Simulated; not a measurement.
# How the field shapes the ⁸⁷Rb line of Rb₂ZrF₆

Rb₂ZrF₆ (space group P3̄m1, No. 164). The field gradients at the nuclei come from a PBEsol calculation by the program. ⁸⁷Rb has spin 3/2. Drawn is its central transition under fast spinning, to second order in the quadrupolar coupling, with 0.71 ppm of broadening; dotted lines mark the isotropic shift.

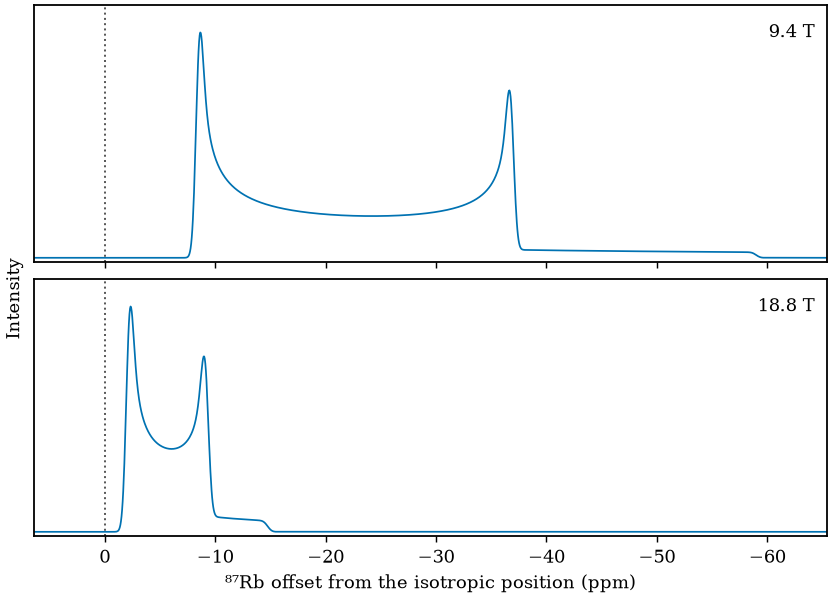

| site | neighbours | atoms in the computed cell | C_Q (MHz) | η |
| --- | --- | --- | --- | --- |
| Rb | 12 F at 2.92 to 3.19 Å | 2 | 4.04 | 0.00 |

One site gives one such line: its steps and horns come from crystallites in all orientations, not from several sites. The second-order effect pulls the line to the right of its isotropic position, the centre of gravity of Rb by 23.6 ppm at 9.4 T and by 5.9 ppm at 18.8 T. In ppm it falls with the square of the field, so the width shrinks by the same factor, 4.0.

Measured cost: 1.5 s on 4 threads of Arm Neoverse V1, shared host (SCF and fields at the nuclei, PBEsol, Rb2ZrF6, 9 atoms, k-mesh 3×3×4, cutoff 420 eV).
